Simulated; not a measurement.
# Structure of Bi₂Rh

Bi₂Rh, monoclinic, space group P2₁/c (No. 14); a = 6.935 Å, b = 6.837 Å, c = 6.978 Å and β = 117.9°. Cell and atoms were relaxed with PBE with D3(BJ) dispersion.

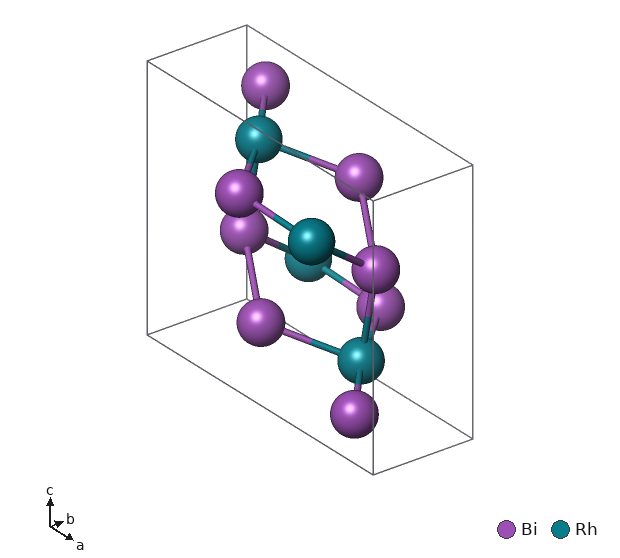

Thin lines mark the conventional cell.

Of the 8 Bi atoms in the cell, 4 have three Rh neighbours, 2.69–2.71 Å away. The other 4 have three Rh and one Bi neighbours, three at 2.74–2.78 Å and one at 3.06 Å. Around each Rh lie six Bi, at the corners of a distorted octahedron, 2.69–2.78 Å away.

With 4 formula units in a cell of 292.5 Å³ the density is 11.83 g/cm³.

Measured cost: 2.7 min on 8 threads of Arm Neoverse V2, shared host (cell relaxation, PBE+D3(BJ), Bi2Rh, 12 atoms, k-mesh 6×6×6, cutoff 420 eV).
